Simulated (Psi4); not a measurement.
**Br2 (bromine): a chain of runs**

Wanted: a structure relaxation (singlet Br2, PBE0/def2-TZVPD), then a single-point energy (doublet [Br2]+, UPBE0/def2-TZVPD), then a geometry optimisation (doublet [Br2]+, UPBE0/def2-TZVPD), then the energy (doublet [Br2]−, UPBE0/def2-TZVPD), then a structure relaxation (doublet [Br2]−, UPBE0/def2-TZVPD) of Br2. 

The calculation is run with Psi4 1.11.

**Experimental background.**

From Huber and Herzberg, Constants of Diatomic Molecules, for the gas: bond length 2.28105 Å.

The runs below are set against these values where they give the same quantity.

**1. Starting point**

Br2: 2 atoms, total charge 0, spin state singlet. SMILES: `BrBr`. The shape is that of a PBE0-D4/def2-TZVP optimisation. The run starts from this shape.

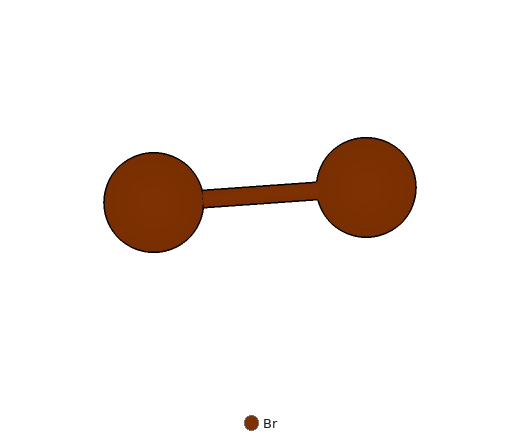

Viewed from a chosen angle; bromine brown.

**2. A structure relaxation at PBE0/def2-TZVPD (density fitting) (run 1)**

The input, calc.py:

```python
import psi4

psi4.set_memory(1600000000)
psi4.set_num_threads(1)
psi4.core.set_output_file('run.log', False)

m = psi4.geometry("""
0 1
Br     0.972980    -0.325390     0.498520
Br    -0.972980     0.325390    -0.498520
symmetry c1
""")

psi4.set_options({
    'basis': 'def2-TZVPD',
    'reference': 'rks',
})

E = psi4.optimize("pbe0", molecule=m)
print('E =', round(E, 9))
print(m.to_string(dtype='xyz', units='Angstrom'))
```

Launch:

```bash
python calc.py
```

run.log:

```text
[...]
  Running in c1 symmetry.
[...]
  Nuclear repulsion =  284.153756845485873
[...]
  Multiplicity = 1
[...]
  Nalpha       = 35
  Nbeta        = 35
[...]
    Number of basis functions: 114
[...]
   @DF-RKS iter   1: -5147.16791764596928   -2.50990e+00   1.79857e-02 ADIIS/DIIS
[...]
   @DF-RKS iter   5: -5147.70806779241138   -1.00044e-11   4.10992e-09 DIIS
[...]
    Orbital Energies [Eh]
    ---------------------
    Doubly Occupied:
       1A   -483.305353     2A   -483.305350     3A    -62.704013
       4A    -62.704004     5A    -56.478958     6A    -56.478935
       7A    -56.473714     8A    -56.473714     9A    -56.473705
      10A    -56.473705    11A     -8.821973    12A     -8.821965
      13A     -6.636438    14A     -6.636323    15A     -6.619792
      16A     -6.619792    17A     -6.619783    18A     -6.619783
      19A     -2.722278    20A     -2.720108    21A     -2.716829
      22A     -2.716829    23A     -2.716207    24A     -2.716207
      25A     -2.703106    26A     -2.703089    27A     -2.703057
      28A     -2.703040    29A     -0.880235    30A     -0.753434
      31A     -0.444368    32A     -0.383024    33A     -0.383024
      34A     -0.298706    35A     -0.298706
[...]
  @DF-RKS Final Energy: -5147.70806779241138
   => Energetics <=
    Nuclear Repulsion Energy =            284.5559914543248965
    One-Electron Energy =               -7731.0546365281679755
    Two-Electron Energy =                2436.0538865055832503
    DFT Exchange-Correlation Energy =    -137.2633092241515840
    Empirical Dispersion Energy =           0.0000000000000000
    VV10 Nonlocal Energy =                  0.0000000000000000
    Total Energy =                      -5147.7080677924113843
[...]
 Multipole Moments:
 ------------------------------------------------------------------------------------
     Multipole            Electronic (a.u.)      Nuclear  (a.u.)        Total (a.u.)
 ------------------------------------------------------------------------------------
 L = 1.  Multiply by 2.5417464519 to convert [e a0] to [Debye]
 Dipole X            :          0.0000000            0.0000000            0.0000000
 Dipole Y            :          0.0000000            0.0000000            0.0000000
 Dipole Z            :          0.0000000            0.0000000            0.0000000
 Magnitude           :                                                    0.0000000
[...]
  -Total Gradient:
     Atom            X                  Y                   Z
    ------   -----------------  -----------------  -----------------
       1       -0.000098324617     0.000000000000     0.000000000000
       2        0.000098324617     0.000000000000    -0.000000000000
[...]
    Final optimized geometry and variables:
    Molecular point group: c1
    Full point group: D_inf_h
    Geometry (in Angstrom), charge = 0, multiplicity = 1:
    BR           1.139041353088     0.000000000000    -0.000000000000
    BR          -1.139041353088    -0.000000000000     0.000000000000
```

The script printed:

```text
Some dependencies such as QCElemental have not yet finished migration to pydantic v2. If issues are encountered please downgrade pydantic or upgrade QCElemental as appropriate
Optimizer: Optimization complete!
E = -5147.708067792
2
0 1 Br2
Br                    1.139041353088     0.000000000000     0.000000000000
Br                   -1.139041353088     0.000000000000     0.000000000000
```

Run time: 6.9 s. Hardware: 1 thread of Intel Xeon 6975P-C (Granite Rapids), shared host; peak memory 0.43 GiB.

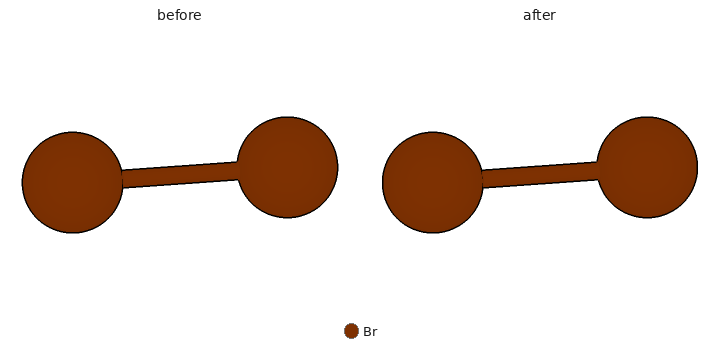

Before and after, at one scale.

After the run. Bond lengths: Br1–Br2 2.278 Å.

**3. The doublet cation: a single-point energy at UPBE0/def2-TZVPD (density fitting) (run 2)**

The input, calc.inp:

```
memory 1.6 GB

molecule m {
  1 2
  Br     0.971605    -0.324930     0.497815
  Br    -0.971605     0.324930    -0.497815
  symmetry c1
}

set basis def2-TZVPD
set reference uks

e, wfn = energy("pbe0", return_wfn=True)
print_variables()
```

Launch:

```bash
psi4 calc.inp calc.out -n 1
```

calc.out:

```text
[...]
  Running in c1 symmetry.
[...]
  Nuclear repulsion =  284.555952951126415
[...]
  Multiplicity = 2
[...]
  Nalpha       = 35
  Nbeta        = 34
[...]
    Number of basis functions: 114
[...]
   @DF-UKS iter   1: -5146.87870395157097   -2.21763e+00   1.71337e-02 DIIS/ADIIS
[...]
   @DF-UKS iter   7: -5147.31964833974052   -8.48358e-08   3.14074e-07 DIIS
[...]
   @S^2 Observed:                7.540233560E-01
[...]
    Orbital Energies [Eh]
    ---------------------
    Alpha Occupied:
       1A   -483.608133     2A   -483.608130     3A    -63.004512
       4A    -63.004503     5A    -56.778825     6A    -56.778802
       7A    -56.777694     8A    -56.777685     9A    -56.773034
      10A    -56.773025    11A     -9.121806    12A     -9.121798
      13A     -6.933042    14A     -6.932929    15A     -6.927817
      16A     -6.927809    17A     -6.914881    18A     -6.914873
      19A     -3.021352    20A     -3.019956    21A     -3.019473
      22A     -3.019342    23A     -3.010476    24A     -3.009868
      25A     -3.005027    26A     -3.004980    27A     -3.003171
      28A     -3.002879    29A     -1.168214    30A     -1.044652
      31A     -0.718085    32A     -0.676087    33A     -0.648772
      34A     -0.596344    35A     -0.566057
[...]
  @DF-UKS Final Energy: -5147.31964833974052
   => Energetics <=
    Nuclear Repulsion Energy =            284.5559529511264145
    One-Electron Energy =               -7710.4730974661306391
    Two-Electron Energy =                2415.6056974072753292
    DFT Exchange-Correlation Energy =    -137.0082012320121407
    Empirical Dispersion Energy =           0.0000000000000000
    VV10 Nonlocal Energy =                  0.0000000000000000
    Total Energy =                      -5147.3196483397405245
[...]
 Multipole Moments:
 ------------------------------------------------------------------------------------
     Multipole            Electronic (a.u.)      Nuclear  (a.u.)        Total (a.u.)
 ------------------------------------------------------------------------------------
 L = 1.  Multiply by 2.5417464519 to convert [e a0] to [Debye]
 Dipole X            :         -0.0000000            0.0000000           -0.0000000
 Dipole Y            :         -0.0000000            0.0000000           -0.0000000
 Dipole Z            :         -0.0000000            0.0000000           -0.0000000
 Magnitude           :                                                    0.0000000
[...]
```

It took 3.6 s on 1 thread of Intel Xeon 6975P-C (Granite Rapids), shared host; peak memory 0.39 GiB.

**4. The doublet cation: a geometry optimisation at UPBE0/def2-TZVPD (density fitting) (run 3)**

The input, br2.xyz:

```xyz
2
Br2
Br     0.971605    -0.324930     0.497815
Br    -0.971605     0.324930    -0.497815
```

The input, job.py:

```python
import psi4

psi4.set_memory(1600000000)
psi4.set_num_threads(1)
psi4.set_output_file('output.dat', False)

with open('br2.xyz') as f:
    atoms = ''.join(f.readlines()[2:])
geom = psi4.geometry('1 2\n' + atoms + 'symmetry c1')

options = {'basis': 'def2-TZVPD', 'reference': 'uks', 'geom_maxiter': 50}
psi4.set_options(options)

e, wfn = psi4.optimize('pbe0', return_wfn=True)
print(f'total energy {e:.8f} hartree = {e * 27.211386:.5f} eV')
print(geom.to_string(dtype='xyz', units='Angstrom'))
for k, v in sorted(psi4.core.scalar_variables().items()):
    print(f'{k:45s} {v:18.10f}')
```

Launch:

```bash
python job.py
```

output.dat, cut to the lines that bear on the results:

```text
[...]
  Running in c1 symmetry.
[...]
  Nuclear repulsion =  284.555952951126415
[...]
  Multiplicity = 2
[...]
  Nalpha       = 35
  Nbeta        = 34
[...]
    Number of basis functions: 114
[...]
   @DF-UKS iter   1: -5146.87870395157097   -2.21763e+00   1.71337e-02 DIIS/ADIIS
[...]
   @DF-UKS iter   6: -5147.32235283534737   -2.72848e-12   3.09709e-09 DIIS
[...]
   @S^2 Observed:                7.540814349E-01
[...]
  @DF-UKS Final Energy: -5147.32235283534737
   => Energetics <=
    Nuclear Repulsion Energy =            295.9713455031232456
    One-Electron Energy =               -7733.1945201023572736
    Two-Electron Energy =                2426.9326218340593186
    DFT Exchange-Correlation Energy =    -137.0318000701738015
    Empirical Dispersion Energy =           0.0000000000000000
    VV10 Nonlocal Energy =                  0.0000000000000000
    Total Energy =                      -5147.3223528353482834
[...]
 Multipole Moments:
 ------------------------------------------------------------------------------------
     Multipole            Electronic (a.u.)      Nuclear  (a.u.)        Total (a.u.)
 ------------------------------------------------------------------------------------
 L = 1.  Multiply by 2.5417464519 to convert [e a0] to [Debye]
 Dipole X            :         -0.0000000            0.0000000           -0.0000000
 Dipole Y            :          0.0000000            0.0000000            0.0000000
 Dipole Z            :          0.0000000            0.0000000            0.0000000
 Magnitude           :                                                    0.0000000
[...]
  -Total Gradient:
     Atom            X                  Y                   Z
    ------   -----------------  -----------------  -----------------
       1        0.000054287771     0.000000000000    -0.000000000000
       2       -0.000054287776     0.000000000000    -0.000000000000
[...]
    Final optimized geometry and variables:
    Molecular point group: c1
    Full point group: D_inf_h
    Geometry (in Angstrom), charge = 1, multiplicity = 2:
    BR           1.095109531581     0.000000000000    -0.000000000000
    BR          -1.095109531581    -0.000000000000     0.000000000000
[...]
```

On the terminal:

```text
Optimizer: Optimization complete!
total energy -5147.32235284 hartree = -140065.77541 eV
2
1 2 Br2
Br                    1.095109531581     0.000000000000     0.000000000000
Br                   -1.095109531581     0.000000000000     0.000000000000

CURRENT ENERGY                                  -5147.3223528353
CURRENT REFERENCE ENERGY                        -5147.3223528353
DD SOLVATION ENERGY                                 0.0000000000
DFT FUNCTIONAL TOTAL ENERGY                     -5147.3223528353
DFT TOTAL ENERGY                                -5147.3223528353
DFT VV10 ENERGY                                     0.0000000000
DFT XC ENERGY                                    -137.0318000702
GRID ELECTRONS ALPHA                               35.0000029943
GRID ELECTRONS BETA                                34.0000025666
GRID ELECTRONS TOTAL                               69.0000055609
NUCLEAR REPULSION ENERGY                          295.9713455031
ONE-ELECTRON ENERGY                             -7733.1945201024
OPTIMIZATION ITERATIONS                             5.0000000000
PCM POLARIZATION ENERGY                             0.0000000000
PE ENERGY                                           0.0000000000
SCF ITERATION ENERGY                            -5147.3223528353
SCF ITERATIONS                                      6.0000000000
SCF TOTAL ENERGY                                -5147.3223528353
TWO-ELECTRON ENERGY                              2426.9326218341
XC GRID RADIAL POINTS                              75.0000000000
XC GRID SPHERICAL POINTS                          302.0000000000
XC GRID TOTAL POINTS                            44340.0000000000
```

Wall time 20 s (1 thread of Intel Xeon 6975P-C (Granite Rapids), shared host); peak memory 0.46 GiB.

The path in brief:

| step | energy from the first frame kept (eV) | largest force (eV/Å) |
| --- | --- | --- |
| 0 | 0.0000 | 1.5671 |
| 1 | -0.0719 | 0.2764 |
| 2 | -0.0735 | 0.0575 |
| 3 | -0.0736 | 0.0128 |
| 4 | -0.0736 | 0.0028 |

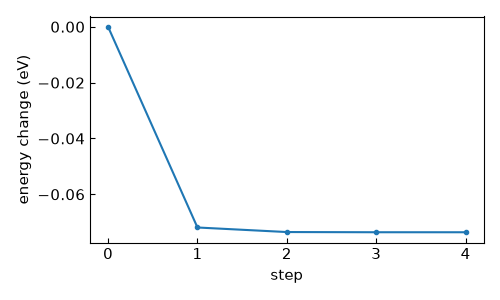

Energy along the run.

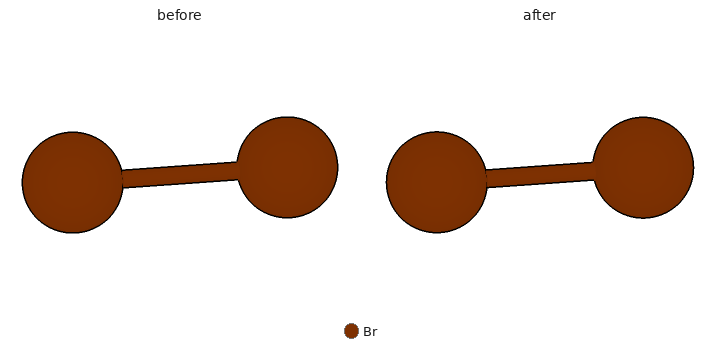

Before and after, at one scale.

After the run. Bond lengths: Br1–Br2 2.190 Å.

**5. The doublet anion: a single-point energy at UPBE0/def2-TZVPD (density fitting) (run 4)**

The input, input.inp:

```
memory 1.6 GB

molecule {
  -1 2
  Br     0.971605    -0.324930     0.497815
  Br    -0.971605     0.324930    -0.497815
  symmetry c1
}

set globals {
  basis     def2-TZVPD
  reference uks
}

energy('pbe0')
```

Launch:

```bash
psi4 -i input.inp -o input.out -n 1
```

input.out:

```text
[...]
  Running in c1 symmetry.
[...]
  Nuclear repulsion =  284.555952951126415
[...]
  Multiplicity = 2
[...]
  Nalpha       = 36
  Nbeta        = 35
[...]
    Number of basis functions: 114
[...]
   @DF-UKS iter   1: -5147.03093074825392   -2.36986e+00   1.91064e-02 ADIIS/DIIS
[...]
   @DF-UKS iter   8: -5147.76116222434121   -7.25422e-08   1.71913e-07 DIIS
[...]
   @S^2 Observed:                7.526484365E-01
[...]
    Orbital Energies [Eh]
    ---------------------
    Alpha Occupied:
       1A   -483.043167     2A   -483.043164     3A    -62.443187
       4A    -62.443178     5A    -56.217201     6A    -56.217179
       7A    -56.213418     8A    -56.213418     9A    -56.213409
      10A    -56.213409    11A     -8.563265    12A     -8.563261
      13A     -6.374283    14A     -6.374180    15A     -6.363201
      16A     -6.363201    17A     -6.363200    18A     -6.363200
      19A     -2.460441    20A     -2.458354    21A     -2.456600
      22A     -2.456600    23A     -2.456023    24A     -2.456023
      25A     -2.448072    26A     -2.448055    27A     -2.448026
      28A     -2.448009    29A     -0.641858    30A     -0.521578
      31A     -0.221373    32A     -0.154364    33A     -0.154364
      34A     -0.071208    35A     -0.071208    36A      0.019813
[...]
  @DF-UKS Final Energy: -5147.76116222434121
   => Energetics <=
    Nuclear Repulsion Energy =            284.5559529511264145
    One-Electron Energy =               -7748.9358787612454762
    Two-Electron Energy =                2454.0932013533456484
    DFT Exchange-Correlation Energy =    -137.4744377675683040
    Empirical Dispersion Energy =           0.0000000000000000
    VV10 Nonlocal Energy =                  0.0000000000000000
    Total Energy =                      -5147.7611622243412057
[...]
 Multipole Moments:
 ------------------------------------------------------------------------------------
     Multipole            Electronic (a.u.)      Nuclear  (a.u.)        Total (a.u.)
 ------------------------------------------------------------------------------------
 L = 1.  Multiply by 2.5417464519 to convert [e a0] to [Debye]
 Dipole X            :          0.0000000            0.0000000            0.0000000
 Dipole Y            :         -0.0000000            0.0000000           -0.0000000
 Dipole Z            :         -0.0000000            0.0000000           -0.0000000
 Magnitude           :                                                    0.0000000
[...]
```

Run time: 3.9 s. Hardware: 1 thread of Intel Xeon 6975P-C (Granite Rapids), shared host; peak memory 0.39 GiB.

**6. The doublet anion: a structure relaxation at UPBE0/def2-TZVPD (density fitting) (run 5)**

The input, calc.dat:

```
memory 1600 mb

molecule system {
  -1 2
  Br
  Br 1 r2

  r2 = 2.278083
  symmetry c1
}

set globals {
  basis def2-TZVPD
  reference uks
  geom_maxiter 50
}

energy_value, wavefunction = opt("pbe0", return_wfn=True)
print_variables()
```

Launch:

```bash
psi4 -i calc.dat -o calc.out -n 1
```

calc.out, cut to the lines that bear on the results:

```text
[...]
  Running in c1 symmetry.
[...]
  Nuclear repulsion =  284.555954752636353
[...]
  Multiplicity = 2
[...]
  Nalpha       = 36
  Nbeta        = 35
[...]
    Number of basis functions: 114
[...]
   @DF-UKS iter   1: -5147.03093073607670   -2.36986e+00   1.91064e-02 DIIS/ADIIS
[...]
   @DF-UKS iter   5: -5147.80634243860823   -1.00044e-11   6.33593e-09 DIIS
[...]
   @S^2 Observed:                7.538085493E-01
[...]
  @DF-UKS Final Energy: -5147.80634243860823
   => Energetics <=
    Nuclear Repulsion Energy =            224.8308481059379744
    One-Electron Energy =               -7629.5923475205518116
    Two-Electron Energy =                2394.3645853910884398
    DFT Exchange-Correlation Energy =    -137.4094284150824024
    Empirical Dispersion Energy =           0.0000000000000000
    VV10 Nonlocal Energy =                  0.0000000000000000
    Total Energy =                      -5147.8063424386082261
[...]
 Multipole Moments:
 ------------------------------------------------------------------------------------
     Multipole            Electronic (a.u.)      Nuclear  (a.u.)        Total (a.u.)
 ------------------------------------------------------------------------------------
 L = 1.  Multiply by 2.5417464519 to convert [e a0] to [Debye]
 Dipole X            :          0.0000000            0.0000000            0.0000000
 Dipole Y            :         -0.0000000            0.0000000           -0.0000000
 Dipole Z            :          0.0000000            0.0000000            0.0000000
 Magnitude           :                                                    0.0000000
[...]
  -Total Gradient:
     Atom            X                  Y                   Z
    ------   -----------------  -----------------  -----------------
       1        0.000000000002     0.000000000001     0.000018813479
       2        0.000000000001     0.000000000000    -0.000018813480
[...]
    Final optimized geometry and variables:
    Molecular point group: c1
    Full point group: D_inf_h
    Geometry (in Angstrom), charge = -1, multiplicity = 2:
    BR
    BR            1          r2
    r2        =    2.8832435074
  Variable Map:
  ----------------------------------------------------------------------------
[...]
```

Standard output:

```text
Optimizer: Optimization complete!
```

Wall time 32 s (1 thread of Intel Xeon 6975P-C (Granite Rapids), shared host); peak memory 0.44 GiB.

The path in brief:

| step | energy from the first frame kept (eV) | largest force (eV/Å) |
| --- | --- | --- |
| 0 | 0.0000 | 5.7496 |
| 1 | -0.9604 | 1.9596 |
| 2 | -1.1425 | 0.9443 |
| 3 | -1.2137 | 0.3461 |
| 4 | -1.2262 | 0.1479 |
| 5 | -1.2291 | 0.0473 |
| 6 | -1.2294 | 0.0159 |
| 7 | -1.2294 | 0.0055 |
| 8 | -1.2294 | 0.0010 |

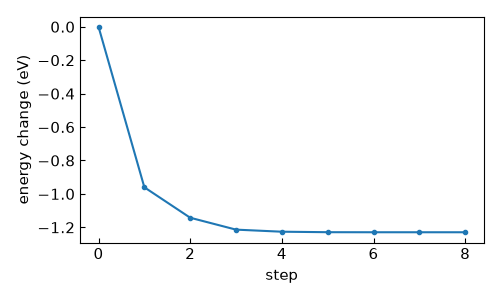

Energy along the run.

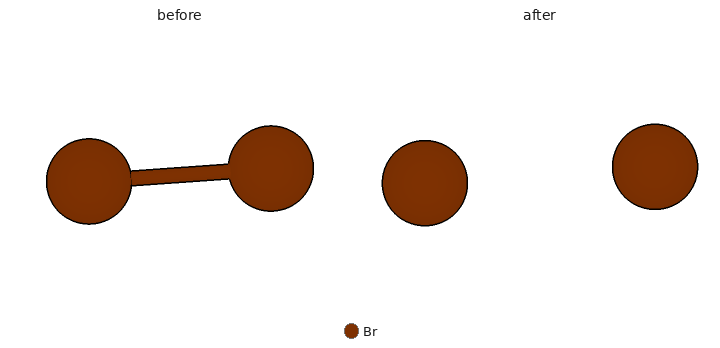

Before and after, at one scale.

After the run. Bond lengths: Br1–Br2 2.883 Å.

**7. Results**

| quantity | value |
| --- | --- |
| run 1, PBE0/def2-TZVPD: total energy at the end | -5147.70807 Eh |
| run 1, PBE0/def2-TZVPD: dipole moment | 0.00 D |
| run 1, PBE0/def2-TZVPD: HOMO energy | -8.13 eV |
| run 1, PBE0/def2-TZVPD: LUMO energy | -3.55 eV |
| run 1, PBE0/def2-TZVPD: HOMO–LUMO gap | 4.58 eV |
| run 1, PBE0/def2-TZVPD: bond length | 2.278 Å |
| doublet cation, run 2: total energy | -5147.31965 Eh |
| doublet cation, run 2: HOMO energy (highest over α and β) | -15.17 eV |
| doublet cation, run 2: LUMO energy (lowest over α and β) | -13.03 eV |
| doublet cation, run 2: ⟨S²⟩ | 0.754 |
| doublet cation, run 3: total energy at the end | -5147.32235 Eh |
| doublet cation, run 3: HOMO energy (highest over α and β) | -15.05 eV |
| doublet cation, run 3: LUMO energy (lowest over α and β) | -12.90 eV |
| doublet cation, run 3: bond length | 2.190 Å |
| doublet cation, run 3: ⟨S²⟩ | 0.754 |
| doublet anion, run 4: total energy | -5147.76116 Eh |
| doublet anion, run 4: HOMO energy (highest over α and β) | 0.54 eV |
| doublet anion, run 4: LUMO energy (lowest over α and β) | 2.95 eV |
| doublet anion, run 4: ⟨S²⟩ | 0.753 |
| doublet anion, run 5: total energy at the end | -5147.80634 Eh |
| doublet anion, run 5: HOMO energy (highest over α and β) | -1.90 eV |
| doublet anion, run 5: LUMO energy (lowest over α and β) | 0.94 eV |
| doublet anion, run 5: bond length | 2.883 Å |
| doublet anion, run 5: ⟨S²⟩ | 0.754 |
| adiabatic electron affinity (to the doublet anion, no zero-point term) | 2.674 eV |
| adiabatic ionisation energy (to the doublet cation, no zero-point term) | 10.496 eV |

The adiabatic electron affinity (to the doublet anion, no zero-point term) is 2.67 eV (258 kJ/mol). The adiabatic ionisation energy (to the doublet cation, no zero-point term) is 10.50 eV (242 kcal/mol). The optimisation (run 1, PBE0/def2-TZVPD) took 2 steps and changed the energy by -0.000 eV. At PBE0/def2-TZVPD: Experiment gives 2.281 Å for the bond length (Huber and Herzberg, Constants of Diatomic Molecules), so the computed value is 0.003 Å (0.1 %) too low. The optimisation (doublet cation, run 3) took 5 steps and changed the energy by -0.074 eV. The HOMO (doublet anion, run 4) lies at positive energy, 0.54 eV; only total energies tell whether the electron is bound.
